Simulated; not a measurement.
**C₂H₁₀AlClOSi: one molecule under many settings**

Aim: run C₂H₁₀AlClOSi under a spread of inputs, and see what each costs and gives.

The runs use an electronic-structure code, Gaussian basis; the settings change from run to run.

## (1) The molecule

An earlier PBE0-D4 in a triple-zeta def2 set relaxation fixed the geometry.

SMILES `[CH3][Al-]([CH3])([Cl])[OH+][SiH3]`, 16 atoms, charge 0, spin multiplicity 1.

Atoms are counted from 1 here; the program's logs count them from 0.

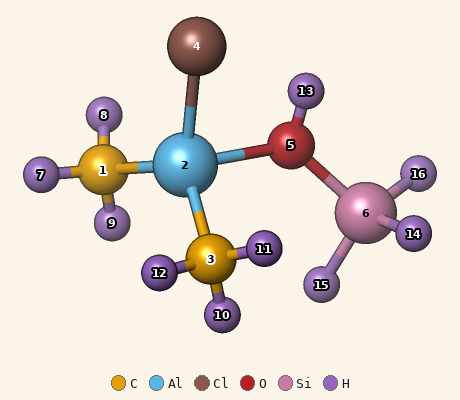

The geometry (carbon amber, aluminium blue, chlorine brown, oxygen red, silicon pink, hydrogen purple); atoms are numbered from 1 in the order of the file.

## (2) HSE06/def2-TZVPP

Set apart from the defaults: atoms shaken by 0.03 Å, high accuracy.

in.yaml

```yaml
crystal:
  periodic: [false, false, false]
  atoms:
    - {symbol: C, position_ang: [-1.934882, -1.306276, -0.327790]}
    - {symbol: Al, position_ang: [-0.248322, -0.831009, 0.622327]}
    - {symbol: C, position_ang: [1.523927, -1.209632, -0.201494]}
    - {symbol: Cl, position_ang: [-0.330619, -0.914649, 2.732537]}
    - {symbol: O, position_ang: [-0.275031, 1.121019, 0.611025]}
    - {symbol: Si, position_ang: [0.543005, 2.255158, -0.349829]}
    - {symbol: H, position_ang: [-2.087766, -2.282818, -0.361565]}
    - {symbol: H, position_ang: [-2.798155, -0.827403, 0.158541]}
    - {symbol: H, position_ang: [-1.904545, -0.936592, -1.383312]}
    - {symbol: H, position_ang: [1.590171, -0.919348, -1.218911]}
    - {symbol: H, position_ang: [2.274447, -0.792989, 0.378990]}
    - {symbol: H, position_ang: [1.696091, -2.311661, -0.216094]}
    - {symbol: H, position_ang: [-0.341851, 1.318449, 1.599087]}
    - {symbol: H, position_ang: [1.957908, 2.364537, 0.102519]}
    - {symbol: H, position_ang: [0.382234, 1.750325, -1.787325]}
    - {symbol: H, position_ang: [-0.101071, 3.641949, -0.106022]}
basis:
  gaussian: {orbitals: def2-TZVPP}
hamiltonian: {xc: {name: HSE06}}
accuracy: high
```

Started as:

```sh
$ dft run in.yaml --threads 4 --pin off --events-out ev --progress --plain --max-ram 11315MiB
```

What it wrote:

```text
Functional definition: HSE06
  name "HSE06"
  cite "Heyd, Scuseria & Ernzerhof, J. Chem. Phys. 118, 8207 (2003) doi:10.1063/1.1564060"
  cite "Krukau, Vydrov, Izmaylov & Scuseria, J. Chem. Phys. 125, 224106 (2006) doi:10.1063/1.2404663"
  cite "Heyd & Scuseria, J. Chem. Phys. 120, 7274 (2004) doi:10.1063/1.1668634"
  cite "Ernzerhof & Perdew, J. Chem. Phys. 109, 3313 (1998) doi:10.1063/1.476928"
  cite "Perdew, Burke & Ernzerhof, Phys. Rev. Lett. 77, 3865 (1996) doi:10.1103/PhysRevLett.77.3865"
  parent pbe
  parameter a = 0.25
  parameter omega = 0.11/bohr
  # The whole range is PBE's own exchange, as in plane waves. The composition of these papers is wPBEh.
  exchange = pbe_x - a*pbe_x_sr(omega) + a*exact_x_sr(omega)
  correlation = pbe_c
6374 factors; integrals over basis functions are off by at most 7.4e-8 eV
150 factors; integrals over basis functions are off by at most 1.5e-9 eV
mean field evaluation 1: about -31254.9842 eV, gradient 8.8e1 eV
mean field evaluation 2: about -31242.0144 eV, gradient 1.1e2 eV
mean field evaluation 4: about -31271.0253 eV, gradient 7.7e0 eV
mean field evaluation 8: about -31271.2894 eV, gradient 7.1e-1 eV
mean field evaluation 16: about -31271.2907 eV, gradient 1.5e-4 eV
mean field -31271.29070063 eV, -1149.1987368062 hartree, gradient 2.9e-8 eV, S^2 0.000000; 0 other end points of the search recorded, 0 dependent functions left out
reference -31271.29070582 eV, -1149.1987369967 hartree; 37, 37 occupied and 322, 322 virtual orbitals, 6374 factors
Total energy: -31271.29070582 eV, -1149.1987369967 hartree
```

Run time: 41 s. Hardware: 4 threads of Arm Neoverse V2, shared host; peak memory 4.5 GiB.

## (3) r2SCAN0/pcseg-2

Set apart from the defaults: atoms shaken by 0.15 Å, D4 dispersion.

in.yaml

```yaml
crystal:
  periodic: [false, false, false]
  atoms:
    - {symbol: C, position_ang: [-1.988005, -1.318531, -0.297700]}
    - {symbol: Al, position_ang: [-0.292441, -0.989503, 0.414711]}
    - {symbol: C, position_ang: [1.696007, -1.091704, -0.352448]}
    - {symbol: Cl, position_ang: [-0.695823, -0.914614, 2.981799]}
    - {symbol: O, position_ang: [-0.339102, 1.224293, 0.512868]}
    - {symbol: Si, position_ang: [0.273955, 2.296237, -0.525342]}
    - {symbol: H, position_ang: [-2.237624, -2.590943, 0.011957]}
    - {symbol: H, position_ang: [-3.000897, -0.800386, -0.077623]}
    - {symbol: H, position_ang: [-1.587844, -0.894238, -1.727494]}
    - {symbol: H, position_ang: [1.742480, -0.839240, -1.755682]}
    - {symbol: H, position_ang: [2.180418, -0.868462, 0.419563]}
    - {symbol: H, position_ang: [1.773408, -2.259577, -0.274723]}
    - {symbol: H, position_ang: [-0.568765, 1.150357, 1.613790]}
    - {symbol: H, position_ang: [1.717845, 2.228507, 0.111190]}
    - {symbol: H, position_ang: [0.409843, 1.541537, -1.750828]}
    - {symbol: H, position_ang: [0.061708, 3.671061, -0.233534]}
basis:
  gaussian: {orbitals: pcseg-2}
hamiltonian: {xc: {name: r2SCAN0}, dispersion: d4}
```

Launched as before.

What it wrote, shortened:

```text
Functional definition: r2SCAN0
  name "r2SCAN0"
  cite "Bursch, Neugebauer, Ehlert & Grimme, J. Chem. Phys. 156, 134105 (2022) doi:10.1063/5.0086040"
  cite "Furness, Kaplan, Ning, Perdew & Sun, J. Phys. Chem. Lett. 11, 8208 (2020) doi:10.1021/acs.jpclett.0c02405"
  cite "Furness, Kaplan, Ning, Perdew & Sun, J. Phys. Chem. Lett. 11, 9248 (2020) doi:10.1021/acs.jpclett.0c03077"
  parent r2scan
[...]
1836 factors; their error is unknown
[...]
mean field -31275.55920446 eV, -1149.3556014286 hartree, gradient 8.6e-6 eV, S^2 0.000000; 0 other end points of the search recorded, 0 dependent functions left out
reference -31275.55922229 eV, -1149.3556020836 hartree; 37, 37 occupied and 295, 295 virtual orbitals, 1836 factors
Total energy: -31275.69484126 eV, -1149.3605859888 hartree
```

It took 9 s on 4 threads of Arm Neoverse V2, shared host; peak memory 0.92 GiB.

## (4) CAM-B3LYP/def2-TZVPD

Set apart from the defaults: atoms shaken by 0.15 Å.

in.yaml

```yaml
crystal:
  periodic: [false, false, false]
  atoms:
    - {symbol: C, position_ang: [-1.915330, -1.179335, -0.383103]}
    - {symbol: Al, position_ang: [-0.150616, -0.956851, 0.472038]}
    - {symbol: C, position_ang: [1.368492, -1.211813, -0.006771]}
    - {symbol: Cl, position_ang: [-0.156515, -0.613488, 2.921041]}
    - {symbol: O, position_ang: [-0.159695, 1.133803, 0.567133]}
    - {symbol: Si, position_ang: [0.540236, 2.322003, -0.191906]}
    - {symbol: H, position_ang: [-2.215695, -2.241780, -0.288718]}
    - {symbol: H, position_ang: [-2.916108, -0.786063, 0.114126]}
    - {symbol: H, position_ang: [-1.900581, -1.048188, -1.404532]}
    - {symbol: H, position_ang: [1.713626, -0.702808, -1.087052]}
    - {symbol: H, position_ang: [2.301835, -0.648262, 0.468975]}
    - {symbol: H, position_ang: [1.713034, -2.203435, -0.238355]}
    - {symbol: H, position_ang: [-0.231078, 1.298753, 1.399889]}
    - {symbol: H, position_ang: [1.783684, 2.413458, 0.232082]}
    - {symbol: H, position_ang: [0.387449, 1.925610, -1.506236]}
    - {symbol: H, position_ang: [0.045932, 3.615506, -0.130065]}
basis:
  gaussian: {orbitals: def2-TZVPD}
hamiltonian: {xc: {name: CAM-B3LYP}}
```

Same command.

What it wrote, shortened:

```text
Functional definition: CAM-B3LYP
  name "CAM-B3LYP"
  cite "Yanai, Tew & Handy, Chem. Phys. Lett. 393, 51 (2004) doi:10.1016/j.cplett.2004.06.011"
  cite "Iikura, Tsuneda, Yanai & Hirao, J. Chem. Phys. 115, 3540 (2001) doi:10.1063/1.1383587"
  cite "Becke, Phys. Rev. A 38, 3098 (1988) doi:10.1103/PhysRevA.38.3098"
  cite "Lee, Yang & Parr, Phys. Rev. B 37, 785 (1988) doi:10.1103/PhysRevB.37.785"
  cite "Vosko, Wilk & Nusair, Can. J. Phys. 58, 1200 (1980) doi:10.1139/p80-159"
[...]
  # Exact exchange under (alpha + beta erf(omega r))/r, Becke's under what is left of 1/r.
[...]
1895 factors; their error is unknown
809 factors; integrals over basis functions are off by at most 3.8e-5 eV
[...]
mean field -31282.83047831 eV, -1149.6228158139 hartree, gradient 5.1e-5 eV, S^2 0.000000; 0 other end points of the search recorded, 0 dependent functions left out
reference -31282.83066112 eV, -1149.6228225321 hartree; 37, 37 occupied and 299, 299 virtual orbitals, 1895 factors
Total energy: -31282.83066112 eV, -1149.6228225321 hartree
```

Wall time 9.5 s (4 threads of Arm Neoverse V2, shared host); peak memory 1.4 GiB.

## (5) PBE/cc-pVTZ-DK

This run has atoms shaken by 0.15 Å.

in.yaml

```yaml
crystal:
  periodic: [false, false, false]
  atoms:
    - {symbol: C, position_ang: [-1.968350, -1.356876, -0.322996]}
    - {symbol: Al, position_ang: [-0.188816, -0.865957, 0.447804]}
    - {symbol: C, position_ang: [1.683943, -1.490934, -0.023505]}
    - {symbol: Cl, position_ang: [-0.363834, -0.707949, 2.787899]}
    - {symbol: O, position_ang: [-0.148911, 1.042013, 0.334875]}
    - {symbol: Si, position_ang: [0.641330, 2.420763, -0.183430]}
    - {symbol: H, position_ang: [-1.993797, -2.430546, -0.104570]}
    - {symbol: H, position_ang: [-2.489723, -0.909064, 0.203625]}
    - {symbol: H, position_ang: [-1.841353, -0.936777, -1.249022]}
    - {symbol: H, position_ang: [1.301713, -0.961134, -1.265980]}
    - {symbol: H, position_ang: [2.306533, -0.882658, 0.499874]}
    - {symbol: H, position_ang: [1.429187, -2.232897, -0.212811]}
    - {symbol: H, position_ang: [-0.226436, 1.132049, 1.422520]}
    - {symbol: H, position_ang: [2.205019, 2.338467, 0.150969]}
    - {symbol: H, position_ang: [0.313731, 1.824179, -1.643533]}
    - {symbol: H, position_ang: [0.061944, 3.371703, -0.563918]}
basis:
  gaussian: {orbitals: cc-pVTZ-DK}
hamiltonian: {xc: {name: PBE}}
output: {forces: true}
```

Same command.

What it wrote, shortened:

```text
Functional definition: PBE
  name "PBE"
  cite "Perdew, Burke & Ernzerhof, Phys. Rev. Lett. 77, 3865 (1996) doi:10.1103/PhysRevLett.77.3865"
  parent pbe
[...]
1914 factors; their error is unknown
[...]
mean field -31329.84966396 eV, -1151.3507390155 hartree, gradient 4.3e-5 eV, S^2 0.000000; 0 other end points of the search recorded, 0 dependent functions left out
[...]
reference -31329.84971658 eV, -1151.3507409495 hartree; 37, 37 occupied and 295, 295 virtual orbitals, 1914 factors
Total energy: -31329.84971658 eV, -1151.3507409495 hartree
Relativity: scalar
Atom 0 at    -1.968350    -1.356876    -0.322996 Å, force    10.176036    -7.927898    -5.303134 eV/Å
Atom 1 at    -0.188816    -0.865957     0.447804 Å, force     0.319697    -0.826024     1.034002 eV/Å
Atom 2 at     1.683943    -1.490934    -0.023505 Å, force     0.792094    22.038813    -0.171191 eV/Å
[...]
Atom 6 at    -1.993797    -2.430546    -0.104570 Å, force    -0.359062    -0.043953    -0.885060 eV/Å
Atom 7 at    -2.489723    -0.909064     0.203625 Å, force    -9.506264     7.639603     8.872562 eV/Å
Atom 8 at    -1.841353    -0.936777    -1.249022 Å, force    -0.291782     0.263839    -2.914619 eV/Å
Atom 9 at     1.301713    -0.961134    -1.265980 Å, force     1.631777    -0.890939     3.026096 eV/Å
Atom 10 at     2.306533    -0.882658     0.499874 Å, force     2.414951     0.796715     1.198477 eV/Å
Atom 11 at     1.429187    -2.232897    -0.212811 Å, force    -5.132986   -22.140268    -4.464750 eV/Å
Atom 12 at    -0.226436     1.132049     1.422520 Å, force    -0.208104    -0.941754    -2.140373 eV/Å
Atom 13 at     2.205019     2.338467     0.150969 Å, force    -1.641232     0.396425    -0.051814 eV/Å
Atom 14 at     0.313731     1.824179    -1.643533 Å, force     1.210557     0.560770     0.467790 eV/Å
Atom 15 at     0.061944     3.371703    -0.563918 Å, force    -5.726074     9.788969    -1.950646 eV/Å
Dipole moment:     0.152746     0.925685    -0.282277 e Å
```

Run time: 5.5 s. Hardware: 4 threads of Arm Neoverse V2, shared host.

Largest force 23.162 eV/Å, dipole 4.71 D.

(Continued in part 2 of 2.)
